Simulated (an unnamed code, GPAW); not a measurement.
# Optical response of a layer of SnSe (model structure), part 2 of 2

Aim: how much light one layer of SnSe (model structure) absorbs, and at which energies. The structure is a model built here, which may or may not match a known phase. The cell is first relaxed with the unnamed code.

GPAW 26.7.0; DFT, revPBE, plane-wave PAW (GPAW data sets), scalar-relativistic, RPA, optical limit.

So far: Starting point; Relaxation.

## (3) Ground state

First the ground state: is it a metal or has it a gap?

This step: DFT, revPBE, plane-wave PAW (GPAW data sets), scalar-relativistic, ground state (GPAW 26.7.0).

The cell differs from the one that the last finished run ended in (c 29.764 → 18.784 Å).

Contents of gs.py:

```python
from ase import Atoms
from ase.dft.bandgap import bandgap
from gpaw import GPAW, PW, FermiDirac

atoms = Atoms(['Sn', 'Sn', 'Se', 'Se'],
              cell=[[4.584294887000, 0.000000000000, 0.000000000000],
                    [0.000000000000, 4.292687214800, 0.000000000000],
                    [0.000000000000, 0.000000000000, 18.783820000000]],
              scaled_positions=[[0.904736547900, 0.000000000000, 0.574455040400],
                                [0.404736547900, 0.500000000000, 0.425544959600],
                                [0.986263452100, 0.000000000000, 0.429899567300],
                                [0.486263452100, 0.500000000000, 0.570100432700]],
              pbc=[True, True, False])
atoms.calc = GPAW(mode=PW(400), xc='revPBE', kpts={'size': (5, 5, 1), 'gamma': True},
                  occupations=FermiDirac(0.05), maxiter=150, txt='gs.txt')
print('energy (eV)', atoms.get_potential_energy())
print('Fermi level (eV)', atoms.calc.get_fermi_level())
print('valence electrons', atoms.calc.get_number_of_electrons())
print('gap (eV)', bandgap(atoms.calc, output=None)[0])
print('direct gap (eV)', bandgap(atoms.calc, direct=True, output=None)[0])
atoms.calc.write('gs.gpw')
```

Launch:

```
$ OMP_NUM_THREADS=1 python gs.py
```

Numbers of over 12 decimals in the logs are rounded to 6 here.

The log of the run:

```text
__  _  _
 | _ |_)|_||  |
 |__||  | ||/\| - 26.7.0

Versions:
  Python: 3.12.14
  ASE:    3.29.0
  Numpy:  2.5.5
  Scipy:  1.18.1
  Libxc:  7.0.0

Input parameters:
  mode=PW(ecut=400.0),
  kpts=MonkhorstPack(size=(5, 5, 1), gamma=True),
  maxiter=150,
  occupations=Occupations(name='fermi-dirac', width=0.05, fixmagmom=False),
  xc=XC(name='revPBE')

Diagonalizing LCAO Hamiltonian
Converting LCAO to pw mode
    .----------.
   /|          |
  / |          |
 *  |          |
 |  |          |
 |  |          |
 |  |          |
 |  |          |
 |  |          |
 |  |          |
 |  |          |
 |  |   Se     |
 |  |          |
 |  |      Sn  |
 |  |          |
 |  |  Sn      |
 |  |       Se |
 |  |          |
 |  |          |
 |  |          |
 |  |          |
 |  |          |
 |  |          |
 |  .----------.
 | /          /
 |/          /
 *----------*

Atoms  # Å, Bohr magnetons
|   | symbol |        x |        y |         z |    initial magnetic moments |
| 0 |     Sn | 4.147579 | 0.000000 | 10.790460 | ( 0.0000,  0.0000,  0.0000) |
| 1 |     Sn | 1.855432 | 2.146344 |  7.993360 | ( 0.0000,  0.0000,  0.0000) |
| 2 |     Se | 4.521323 | 0.000000 |  8.075156 | ( 0.0000,  0.0000,  0.0000) |
| 3 |     Se | 2.229175 | 2.146344 | 10.708664 | ( 0.0000,  0.0000,  0.0000) |

Unit cell  # Å
| periodic |        x |        y |         z |   lengths |    angles |
|      yes | 4.584295 | 0.000000 |  0.000000 |  4.584295 | 90.000000 |
|      yes | 0.000000 | 4.292687 |  0.000000 |  4.292687 | 90.000000 |
|       no | 0.000000 | 0.000000 | 18.783820 | 18.783820 | 90.000000 |

Number of symmetries: 2
Symmetry operations  # r_c * U_cc + t_c -> r_c
|   | kind |            matrix            |
| 0 |  E   |  1, 0, 0,  0, 1, 0,  0, 0, 1 |
| 1 |  σ   |  1, 0, 0,  0,-1, 0,  0, 0, 1 |

BZ-sampling:
  Number of BZ points: 25
  Number of IBZ points: 9

  Monkhorst-Pack size: [5, 5, 1]
  Monkhorst-Pack shift: [0, 0, 0]

K-points  # in reciprocal-cell coordinates
|   |                                coordinates |     weight |
| 0 | (  0.00000000,   0.00000000,   0.00000000) | 0.04000000 |
| 1 | (  0.00000000,   0.20000000,   0.00000000) | 0.08000000 |
| 2 | (  0.00000000,   0.40000000,   0.00000000) | 0.08000000 |
| 3 | (  0.20000000,   0.00000000,   0.00000000) | 0.08000000 |
| 4 | (  0.20000000,   0.20000000,   0.00000000) | 0.16000000 |
| 5 | (  0.20000000,   0.40000000,   0.00000000) | 0.16000000 |
| 6 | (  0.40000000,   0.00000000,   0.00000000) | 0.08000000 |
| 7 | (  0.40000000,   0.20000000,   0.00000000) | 0.16000000 |
| 8 | (  0.40000000,   0.40000000,   0.00000000) | 0.16000000 |

Plane wave coefficients: 6752
Cutoff: 400.0 eV

Spin-components: 1 (collinear spins)
Bands:           26
Projectors:      22
Spin-degeneracy: 2
Datatype:        complex128

Parallelization:
  kpt:    1
  domain: 1
  band:   1

Density:
  Valence electrons: 40.0
  Components: 1
  Grid points: [24 20 90]
  Charge: 0.0  # |e|

Potential:
  Grid points: [24 20 90]

species:
  Sn:
    name:    Tin
    id:
    Z:       50.0
    valence: 14
    core:    36
    charge:  0.0  # [|e|]
    compensation charges:
      type: gauss
      rc: 0.38  # [Å]
      lmax: 2
    cutoffs:
      filter: 2.23  # [Å]
      core: 2.35  # [Å]
    projectors
    | kind |    occ | energy [eV] | rcut [Å] |
    |   5s |  2.000 |     -10.469 |    1.201 |
    |   5p |  2.000 |      -3.642 |    1.270 |
    |   4d | 10.000 |     -25.826 |    1.185 |
    |    s |        |      16.742 |    1.201 |
    |    p |        |      23.569 |    1.270 |
    |    d |        |       1.385 |    1.185 |

    Using partial waves for Sn as LCAO basis

  Se:
    name:    Selenium
    id:
    Z:       34.0
    valence: 6
    core:    28
    charge:  0.0  # [|e|]
    compensation charges:
      type: gauss
      rc: 0.27  # [Å]
      lmax: 2
    cutoffs:
      filter: 1.77  # [Å]
      core: 2.67  # [Å]
    projectors
    | kind |    occ | energy [eV] | rcut [Å] |
    |   4s |  2.000 |     -17.218 |    0.847 |
    |   4p |  4.000 |      -6.473 |    1.005 |
    |    s |        |       9.994 |    0.847 |
    |    p |        |      20.738 |    1.005 |
    |    d |        |       0.000 |    0.847 |

    Using partial waves for Se as LCAO basis

Reference energy: -468250.423968  # eV

eigensolver:
  PPCG
  Converge bands: occupied
  niter=2

density mixing:
  MSR1-Mixer
  Pratt-step length: 0.05
  Maximum mixing coefficient: 0.75
  Old densities: 10
  SVD Regularization: 0.005
  Good broyden scale: 1.0
  Trust region scale: 1.0
  Backstep threshold: 4.0
  History deletion threshold: 6.0
  Fourier metric: weight=20.0, sigma=0.015

occupation numbers:
  Fermi-Dirac:
    width: 0.0500  # eV

poisson solver:
  ecut: 3200.0  # eV

xc functional:
  name: revPBE with 2 nearest neighbor stencil

convergence criteria:
- Maximum [total energy] change in last 3 cyles: 0.0005 eV / valence electron
- Maximum integral of absolute [dens]ity change: 0.0001 electrons / valence electron
- Maximum integral of absolute [eigenst]ate change: 4e-08 eV^2 / valence electron
maximum number of iterations: 150

SCF iterations
|iter     |      energy | eigst |  dens |
|iter:   1||  -15.780879 | -0.18 |       |
|iter:   2||  -15.684214 | -1.96 | -1.24 |
|iter:   3||  -15.370216 | -1.85 | -1.29 |
|iter:   4||  -15.374657 | -2.80 | -1.80 |
|iter:   5||  -15.375785c| -3.37 | -2.22 |
|iter:   6||  -15.375669c| -4.10 | -2.66 |
|iter:   7||  -15.375726c| -5.39 | -3.25 |
|iter:   8||  -15.375732c| -6.29 | -3.80 |
|iter:   9||  -15.375732c| -7.17 | -4.51c|
|iter:  10||  -15.375732c| -7.54c| -5.13c|

Converged in 10 steps
Energy contributions relative to reference atoms: (reference = -468250.423968)

Energy contributions:
  Kinetic:          25.284243
  Coulomb:         -27.018430
  Zero:              0.027819
  External:          0.000000
  Xc:              -13.669363
  Entropy:          -0.000002
  Spinorbit:         0.000000
  ----------------------------
  Free energy:     -15.375733
  Extrapolated:    -15.375732

dipole moment: (23.948785, -30.311715, 0.000159)  # |e|*Ang

Fermi level: -0.893
Eigenvalues  # (at kpt = [0.000, 0.000, 0.000])
| band index |      eig [eV] | occ [0-2] |
|          0 |       -22.671 |     2.000 |
|        ... |               |           |
|         12 |        -7.704 |     2.000 |
|         13 |        -6.598 |     2.000 |
|         14 |        -4.776 |     2.000 |
|         15 |        -4.348 |     2.000 |
|         16 |        -4.216 |     2.000 |
|         17 |        -3.093 |     2.000 |
|         18 |        -3.080 |     2.000 |
|         19 |        -1.935 |     2.000 |
|         20 |         0.207 |     0.000 |
|         21 |         1.634 |     0.000 |
|         22 |         2.037 |     0.000 |
|         23 |         2.365 |     0.000 |
|         24 |         2.594 |     0.000 |
|         25 |         3.142 |     0.000 |

Gap: 1.184 eV
Transition (v -> c):
  (s=0, k=6, n=19, [0.40, 0.00, 0.00]) -> (s=0, k=2, n=20, [0.00, 0.40, 0.00])
Direct/indirect transitions are different
Direct gap: 1.219 eV
Transition at: (s=0, k=6, n=19, [0.40, 0.00, 0.00])
vacuum-level: 2.972  # V

--- standard output ---
energy (eV) -15.375732
Fermi level (eV) -0.892747
valence electrons 40.0
gap (eV) 1.184165
direct gap (eV) 1.219025
```

Numbers from this step:

| Property | Result |
| --- | --- |
| energy | -15.38 eV |
| Fermi energy | -0.8927 eV |
| gap on the k-mesh | 1.184 eV |
| direct gap on the mesh | 1.219 eV |
| electrons | 40 |

There is a gap, 1.18 eV on this mesh (points off the mesh can give less), so no carriers' term is needed.

## (4) Bands for the response

At the fixed density, many empty bands are solved on the mesh of the response, since the spectrum sums over them.

This step: DFT, revPBE, plane-wave PAW (GPAW data sets), scalar-relativistic, bands at fixed density (GPAW 26.7.0).

Contents of nscf.py:

```python
from ase.dft.bandgap import bandgap
from gpaw import GPAW, FermiDirac

calc = GPAW('gs.gpw').fixed_density(kpts={'size': (12, 13, 1), 'gamma': True}, nbands=81, convergence={'bands': 75},
                                    occupations=FermiDirac(0.001), txt='nscf.txt')
print('gap (eV)', bandgap(calc, output=None)[0])
print('direct gap (eV)', bandgap(calc, direct=True, output=None)[0])
print('top band over the Fermi level (eV)', min(calc.get_eigenvalues(kpt=k)[74] for k in range(len(calc.get_ibz_k_points()))) - calc.get_fermi_level())
calc.write('full.gpw', mode='all')
```

Launch:

```
$ OMP_NUM_THREADS=1 python nscf.py
```

The log of the run:

```text
Diagonalizing LCAO Hamiltonian
Converting LCAO to pw mode
convergence criteria:
- Maximum integral of absolute [eigenst]ate change: 4e-08 eV^2 / valence electron
maximum number of iterations: 150

SCF iterations
|iter     |      energy | eigst |  dens |
|iter:   1||             | +3.45 |       |
|iter:   2||             | +2.12 |       |
|iter:   3||             | +1.36 |       |
|iter:   4||             | +0.52 |       |
|iter:   5||             | -0.14 |       |
|iter:   6||             | -0.67 |       |
|iter:   7||             | -1.23 |       |
|iter:   8||             | -1.71 |       |
|iter:   9||             | -2.24 |       |
|iter:  10||             | -2.73 |       |
|iter:  11||             | -3.26 |       |
|iter:  12||             | -3.73 |       |
|iter:  13||             | -4.23 |       |
|iter:  14||             | -4.66 |       |
|iter:  15||             | -5.10 |       |
|iter:  16||             | -5.51 |       |
|iter:  17||             | -5.94 |       |
|iter:  18||             | -6.32 |       |
|iter:  19||             | -6.70 |       |
|iter:  20||             | -7.02 |       |
|iter:  21||             | -7.32 |       |
|iter:  22||             | -7.61c|       |
SCF steps: 22
  __  _  _
 | _ |_)|_||  |
 |__||  | ||/\| - 26.7.0

Versions:
  Python: 3.12.14
  ASE:    3.29.0
  Numpy:  2.5.5
  Scipy:  1.18.1
  Libxc:  7.0.0

Input parameters:
  mode=PW(ecut=400.0),
  convergence={'bands': 75},
  gpts=array([24, 20, 90]),
  kpts=MonkhorstPack(size=(12, 13, 1), gamma=True),
  maxiter=150,
  nbands=81,
  occupations=Occupations(name='fermi-dirac', width=0.001, fixmagmom=False),
  parallel={},
  xc=XC(name='revPBE')

--- standard output ---
gap (eV) 1.215113
direct gap (eV) 1.215113
top band over the Fermi level (eV) 15.935773
```

Read-outs, printed or worked out from the files:

| Quantity | Value |
| --- | --- |
| gap on the k-mesh | 1.215 eV |
| direct gap on the mesh | 1.215 eV |

## (5) Dielectric function, RPA

Transitions between filled and empty bands, summed over the zone, give the optical response, so mesh, band count and broadening shape it.

The induced potential is part of this response.

This step: DFT, revPBE, plane-wave PAW (GPAW data sets), scalar-relativistic, RPA, optical limit (GPAW 26.7.0).

Contents of df.py:

```python
from gpaw.response.df import DielectricFunction

df = DielectricFunction('full.gpw', frequencies={'type': 'nonlinear', 'domega0': 0.03, 'omega2': 8},
                        ecut=30,
                        eta=0.1,
                        nbands=75,
                        truncation='2D',
                        txt='df.txt')
for direction in ['x', 'y', 'z']:
    df.get_polarizability(xc='RPA', direction=direction, filename=f'df_{direction}.csv')
```

Launch:

```
$ OMP_NUM_THREADS=1 python df.py
```

The log of the run:

```text
Using integrator: PointIntegrator
NonLinearFrequencyDescriptor(from 0.000 to 39.955 eV, 435 points)
Nonperiodic BCs:  [False False  True]
Using integrator: PointIntegrator
NonLinearFrequencyDescriptor(from 0.000 to 39.955 eV, 435 points)
Nonperiodic BCs:  [False False  True]

Calculating chi0 body with:
    Ground state adapter containing:
    Number of spins: 1
    Number of kpoints: 156
    Number of irreducible kpoints: 49
    Number of completely occupied states: 20
    Number of partially occupied states: 20

    Linear response parametrization:
    q_c: [0.0, 0.0, 0.0]
    Number of frequency points: 435
    Planewave cutoff: 30.0
    Number of bands: 75
    Number of planewaves: 127
    Broadening (eta): 0.1

Integrating chi0 body.

Symmetries of q_c:
    Direct symmetries (Uq -> q): 2
    Indirect symmetries (TUq -> q): 2
In total 4 allowed symmetries.

49 groups of equivalent kpoints. 68.589744% reduction.

Integral kind: spectral function

Calculating chi0 optical extensions with:
    Ground state adapter containing:
    Number of spins: 1
    Number of kpoints: 156
    Number of irreducible kpoints: 49
    Number of completely occupied states: 20
    Number of partially occupied states: 20

    Linear response parametrization:
    Number of frequency points: 435
    Planewave cutoff: 30.0
    Number of bands: 75
    Number of planewaves: 127
    Broadening (eta): 0.1
Integrating chi0 head and wings.

Symmetries of q_c:
    Direct symmetries (Uq -> q): 2
    Indirect symmetries (TUq -> q): 2
In total 4 allowed symmetries.

49 groups of equivalent kpoints. 68.589744% reduction.

Integral kind: spectral function wings
```

Numbers from this step:

* static polarisability along x: 7.029 Å

Some rows of df_x.csv (energy; Re and Im without local fields; Re and Im with them):

```text
0.000000, 7.920840, -0.000000, 7.029152, 0.000000
0.460735, 8.262739, 0.163053, 7.333828, 0.145521
0.943989, 9.899682, 0.761870, 8.803038, 0.689603
1.451455, 10.712064, 2.228300, 9.277159, 1.943323
1.984998, 13.023537, 7.786538, 11.174269, 6.616581
2.546682, 3.994416, 12.663809, 3.787649, 11.077641
3.138794, -0.316057, 10.286865, 0.138141, 9.237574
3.763875, -2.716922, 4.758463, -2.817250, 4.158739
4.424758, -2.344010, 3.691416, -2.114705, 3.154461
5.124608, -2.118090, 2.044509, -1.968699, 1.871983
5.866977, -1.211044, 1.733473, -1.225811, 1.513665
6.655862, -0.823247, 1.719784, -0.889565, 1.295885
7.495775, -0.711125, 1.304060, -0.829321, 0.930532
8.391833, -1.110128, 1.653417, -0.712250, 1.071015
9.349861, -1.179637, 0.869357, -0.837382, 0.795211
10.376517, -1.062854, 0.802946, -0.690595, 0.815958
11.479449, -0.978613, 0.463388, -0.770810, 0.703342
12.667487, -0.698096, 0.354023, -0.660646, 0.395621
13.950874, -0.630235, 0.255968, -0.557373, 0.255359
15.341572, -0.519551, 0.207396, -0.410223, 0.187927
```

The absorbance of the free sheet has structure finer than the step of the table below, so its rows give means over 1 eV, whole bins alone (the curve runs from 0 to 15.9 eV). Peaks (eV: height): E ∥ x 2.2: 16.1, 2.8: 16.1, 3.2: 16.1, 7.9: 6.86; E ∥ y 2.2: 19.2, 2.8: 18.3, 7.9: 6.81.

Sum at mesh points, not converged in k; values under the direct gap are tails of Lorentzian lines. Table of absorbance of the free sheet by photon energy; means over each step:

| photon energy (eV) | E ∥ x (%) | E ∥ y (%) |
| --- | --- | --- |
| 1 | 1.04 | 0.525 |
| 2 | 9.44 | 11.4 |
| 3 | 15.2 | 15.1 |
| 4 | 9.37 | 9.65 |
| 5 | 6.70 | 6.98 |
| 6 | 5.32 | 6.03 |
| 7 | 5.04 | 5.15 |
| 8 | 5.47 | 5.69 |
| 9 | 5.34 | 5.30 |
| 10 | 4.93 | 4.07 |
| 11 | 4.84 | 3.92 |
| 12 | 4.05 | 3.56 |
| 13 | 2.87 | 2.55 |
| 14 | 2.16 | 2.07 |
| 15 | 1.89 | 1.87 |

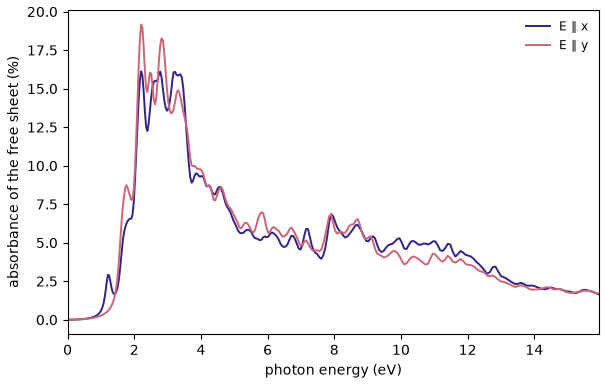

Absorbance of the free sheet, plotted against photon energy.

The Im polarisability per area has structure finer than the step of the table below, so its rows give means over 1 eV, whole bins alone (the curve runs from 0 to 15.9 eV). Peaks (eV: height): E ∥ x 1.2: 3.90, 2.2: 13.8, 2.6: 11.2; E ∥ y 2.2: 17.2, 2.8: 12.6; E ∥ z 8.0: 0.283.

Sum at mesh points, not converged in k; values under the direct gap are tails of Lorentzian lines. Im polarisability per area against photon energy; means over each step:

```csv
photon energy (eV),E ∥ x (Å),E ∥ y (Å),E ∥ z (Å)
1,1.39,0.680,6.7e-4
2,8.06,10.1,0.00316
3,9.55,9.52,0.0148
4,4.15,4.29,0.0206
5,2.30,2.39,0.0373
6,1.48,1.69,0.0546
7,1.19,1.23,0.0852
8,1.14,1.19,0.210
9,0.990,0.985,0.150
10,0.816,0.668,0.159
11,0.729,0.584,0.225
12,0.555,0.485,0.325
13,0.358,0.317,0.416
14,0.249,0.237,0.658
15,0.202,0.200,0.991
```

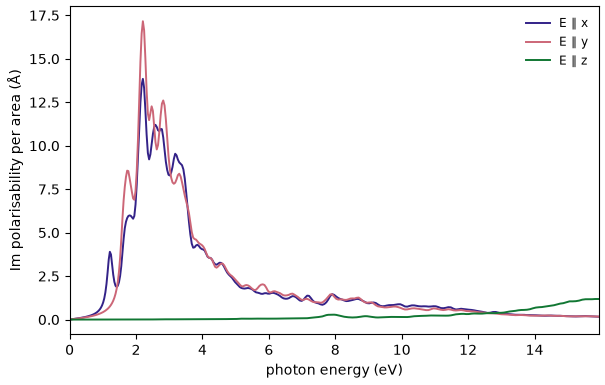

Im polarisability per area against photon energy.

## (6) Summary of results

```yaml
static_polarisability_along_x: 7.03 Å
```

What this shows: At this level (revPBE, RPA) the SnSe sheet has a static in-plane polarisability of 7.03 Å and absorbs 15.7 % of green light at normal incidence (E ∥ x). On the mesh the gap is 1.22 eV and the least direct gap 1.22 eV. Excitons and phonon-assisted transitions are missing; revPBE gaps are as a rule too small, which pulls the onset down and the polarisability up. Spin-orbit coupling is left out although heavy atoms are present. The curves end at 16 eV, about where the summed bands run out. GPAW gives the polarisability directly, with the Coulomb interaction cut off across the sheet. The sum runs over mesh points 0.11 Å⁻¹ apart with no interpolation, so peaks are partly noise of the mesh; over so small a direct gap single mesh points weigh heavily, so ε∞, n and their changes from run to run can be far off.

[Machine, clock and banner lines and Python warnings are left out of the logs.]

[Logs are printed without paths, hosts, clocks, repeated set-up lines and the standing remarks that a program may print on its own settings, such as how far it seeks lower states.]

[Hosts, paths, dates, database ids (printed as entryN), source tags and the programs' standing remarks are cut or masked in the printed files.]
